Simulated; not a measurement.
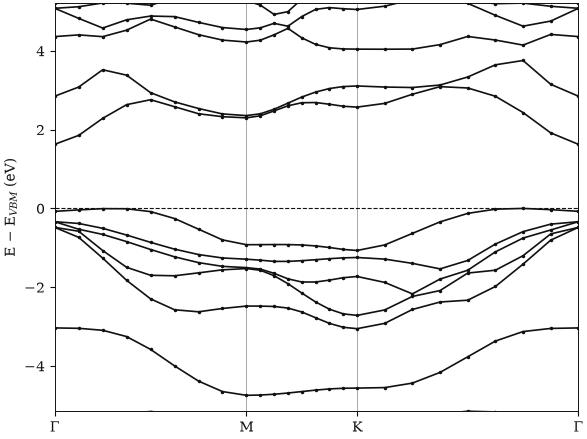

Band structure. Energies are counted from the top of the valence band.

This input was run:

```
crystal:
  lattice:
    - [4.0265600847, 0.0, 0.0]
    - [-2.0132800424, 3.4871033232, 0.0]
    - [0.0, 0.0, 36.7211901288]
  atoms:
    - { symbol: Se, position: [0.0, 0.0, 0.4266547739] }
    - { symbol: In, position: [0.6666666667, 0.3333333333, 0.4619360802] }
    - { symbol: In, position: [0.6666666667, 0.3333333333, 0.5380362293] }
    - { symbol: Se, position: [0.0, 0.0, 0.5733174808] }
  periodic: [true, true, false]
basis:
  ecutwfc: 420
kpoints:
  mp_grid: { grid: [12, 12, 1] }
  band_path:
    path:
      - [0, 0, 0]
      - [0.5, 0, 0]
      - [0.3333333333333, 0.3333333333333, 0]
      - [0, 0, 0]
    npoints: 8
hamiltonian:
  xc: pbe
  dispersion: d3bj
scf:
  occupations: { method: gaussian, width: 0.02 }
output:
  forces: true
  stress: true
  eigenvalues: true
efield:
  axis: 3
  amplitude: 0.35
```

Command:
```bash
dft run input.yaml --threads 2 --pin off --max-ram 5120MiB --backend cpu --events-out ev --progress --plain --runs-dir out
```

Read off the fundamental gap and say whether it is direct.

Answer. A semiconductor. The gap along this path is 1.63 eV and indirect, from the valence-band top between K and Γ to the conduction-band bottom at Γ; the smallest direct gap is 1.70 eV, at Γ.

What are the direct gaps at K, Γ and M?

Answer. The direct gaps are 3.64 eV at K, 1.70 eV at Γ and 3.22 eV at M.

How much do the top valence band and the lowest conduction band disperse along the path?

Answer. The top valence band spans 1.1 eV and the lowest conduction band 1.5 eV.

Timing: the PBE+D3(BJ) single point behind this (4 atoms in its input) needed 20 s of wall time on 2 threads of Intel Xeon 6975P-C (Granite Rapids), with a peak memory of 0.8 GiB. The host was shared, and the program was a development build.
